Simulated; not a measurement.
# Formation energies of native defects in NaCl

Native defects in NaCl (Fm3̄m): a Na interstitial (Na_i), placed in a void with 8 neighbours; a Cl vacancy (V_Cl); a Cl interstitial (Cl_i), placed in a void with 8 neighbours. All were run with PBEsol. Each line is the lowest formation energy of one defect, its slope the charge, its dots the transition levels.

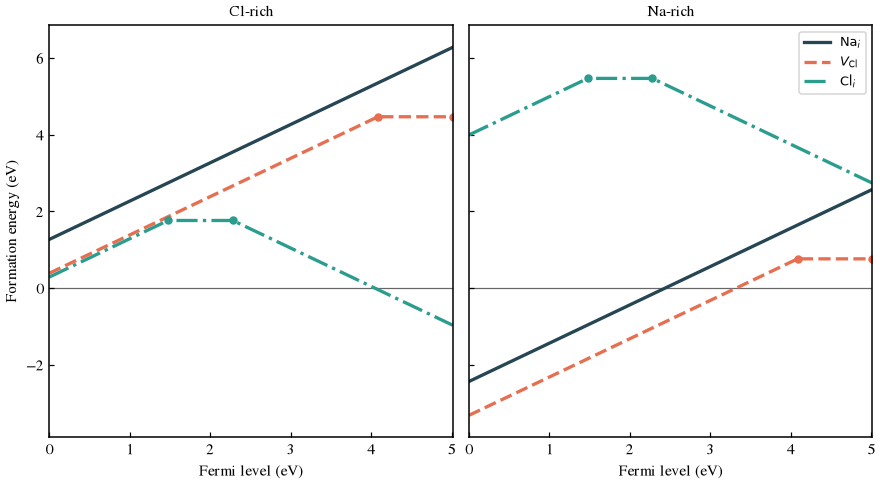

Under Cl-rich conditions the cheapest of these three at the valence edge is Cl_i (+1, 0.28 eV), and it stays so at the conduction edge (−1, −0.97 eV). Under Na-rich conditions the cheapest of these three at the valence edge is V_Cl (+1, −3.32 eV), and it stays so at the conduction edge (−1, 0.76 eV). Antisites weren't run.

| defect | charge states | transition levels above the valence edge (eV) |
| --- | --- | --- |
| Na_i | +1 to 0 | none, +1 throughout |
| V_Cl | +1 to −1 | +1/0 at 4.08 and 0/−1 at 5.01 |
| Cl_i | +1 to −1 | +1/0 at 1.48 and 0/−1 at 2.28 |

Charged states carry finite-size corrections of up to 0.50 eV. Levels within about 0.2 eV of a band edge can't be told from shallow ones in a cell of 54 atoms. Where a line runs below zero the crystal would take up the defect until the Fermi level has moved. The gap of 5.01 eV is that of PBEsol, which is as a rule too small; with a hybrid functional levels can move by an eV or more too. Each limit is set by that element alone; where another compound of these elements is stable, the true range is narrower.

Values given without a source come from calculations.

Wall times in the study that this comes from, which may hold more runs than are used here, on shared hosts:

| run | level | formula | atoms | charge | k-mesh | cutoff | hardware | runs | wall time |
| --- | --- | --- | --- | --- | --- | --- | --- | --- | --- |
| relaxation of atoms | PBEsol | Na28Cl27 | 55 | -1 to +1 | 1×1×1 | 420 eV | 4 threads of Arm Neoverse V2 | 2 | 51 s each |
| relaxation of atoms | PBEsol, spin-polarised | Na28Cl27 | 55 | 0 | 1×1×1 | 420 eV | 4 threads of Arm Neoverse V2 | 1 | 1.7 min |
| SCF | PBEsol | NaCl | 54 | 0 | 1×1×1 to 2×2×2 | 420 eV | 4 threads of Arm Neoverse V2 | 2 | 9.9 to 19 s each |
| SCF and bands | PBEsol | NaCl | 2 | 0 | 9×9×9 | 420 eV | 4 threads of Arm Neoverse V2 | 2 | 0.63 to 0.64 s each |
| SCF, from a saved state | PBEsol | Na28Cl27 | 55 | -1 to +1 | 2×2×2 | 420 eV | 4 threads of Arm Neoverse V2 | 2 | 70 to 80 s each |
| SCF, from a saved state | PBEsol, spin-polarised | Na28Cl27 | 55 | 0 | 2×2×2 | 420 eV | 4 threads of Arm Neoverse V2 | 2 | 2.9 min each |
| SCF and fields at the nuclei, from a saved state | PBEsol, spin-polarised | Na28Cl27 | 55 | 0 | 2×2×2 | 420 eV | 4 threads of Arm Neoverse V2 | 1 | 2.5 min |
| place-levels (post-processing) | PBEsol | Na28Cl27 | 55 | 0 | – | – | 4 threads of Arm Neoverse V2 | 1 | 0.31 s |
| SCF | PBEsol | NaCl | 2 to 54 | 0 | 1×1×1 to 9×9×9 | 420 eV | 4 threads of Intel Xeon Platinum 8259CL at 2.50GHz (Skylake/Cascade Lake) | 4 | 6.3 to 28 s each |
| relaxation of atoms | PBEsol | Na27Cl26 | 53 | -1 to +1 | 1×1×1 | 420 eV | 4 threads of Intel Xeon Platinum 8259CL at 2.50GHz (Skylake/Cascade Lake) | 2 | 56 to 59 s each |
| relaxation of atoms | PBEsol, spin-polarised | Na27Cl26 | 53 | 0 | 1×1×1 | 420 eV | 4 threads of Intel Xeon Platinum 8259CL at 2.50GHz (Skylake/Cascade Lake) | 1 | 86 s |
| SCF and bands | PBEsol | NaCl | 2 | 0 | 9×9×9 | 420 eV | 4 threads of Intel Xeon Platinum 8259CL at 2.50GHz (Skylake/Cascade Lake) | 2 | 0.95 to 1.4 s each |
| SCF, from a saved state | PBEsol | Na27Cl26 | 53 | -1 to +1 | 2×2×2 | 420 eV | 4 threads of Intel Xeon Platinum 8259CL at 2.50GHz (Skylake/Cascade Lake) | 2 | 73 to 90 s each |
| SCF, from a saved state | PBEsol, spin-polarised | Na27Cl26 | 53 | 0 | 2×2×2 | 420 eV | 4 threads of Intel Xeon Platinum 8259CL at 2.50GHz (Skylake/Cascade Lake) | 2 | 2.9 to 3 min each |
| SCF and fields at the nuclei, from a saved state | PBEsol, spin-polarised | Na27Cl26 | 53 | 0 | 2×2×2 | 420 eV | 4 threads of Intel Xeon Platinum 8259CL at 2.50GHz (Skylake/Cascade Lake) | 1 | 3.4 min |
| place-levels (post-processing) | PBEsol | Na27Cl26 | 53 | 0 | – | – | 4 threads of Intel Xeon Platinum 8259CL at 2.50GHz (Skylake/Cascade Lake) | 1 | 0.9 s |
| relaxation of atoms | PBEsol | Na27Cl28 | 55 | -1 to +1 | 1×1×1 | 420 eV | 4 threads of Intel Xeon 6975P-C (Granite Rapids) | 2 | 32 s to 2 min each |
| relaxation of atoms | PBEsol, spin-polarised | Na27Cl28 | 55 | 0 to +1 | 1×1×1 | 420 eV | 4 threads of Intel Xeon 6975P-C (Granite Rapids) | 2 | 2.3 to 2.9 min each |
| SCF | PBEsol | NaCl | various | 0 | 1×1×1 to 2×2×2 | 420 eV | 4 threads of Intel Xeon 6975P-C (Granite Rapids) | 2 | 5.6 to 10 s each |
| SCF and bands | PBEsol | NaCl | 2 | 0 | 9×9×9 | 420 eV | 4 threads of Intel Xeon 6975P-C (Granite Rapids) | 2 | 0.46 to 0.47 s each |
| SCF, from a saved state | PBEsol | Na27Cl28 | 55 | -1 to +1 | 2×2×2 | 420 eV | 4 threads of Intel Xeon 6975P-C (Granite Rapids) | 2 | 34 to 42 s each |
| SCF, from a saved state | PBEsol, spin-polarised | Na27Cl28 | 55 | 0 | 2×2×2 | 420 eV | 4 threads of Intel Xeon 6975P-C (Granite Rapids) | 3 | 74 to 94 s each |
| SCF and fields at the nuclei, from a saved state | PBEsol, spin-polarised | Na27Cl28 | 55 | 0 to +1 | 2×2×2 | 420 eV | 4 threads of Intel Xeon 6975P-C (Granite Rapids) | 2 | 72 to 77 s each |
| place-levels (post-processing) | PBEsol | Na27Cl28 | 55 | 0 | – | – | 4 threads of Intel Xeon 6975P-C (Granite Rapids) | 1 | 0.43 s |

Each time is that of one step. Some steps read the files of earlier runs, which need not all be listed here.
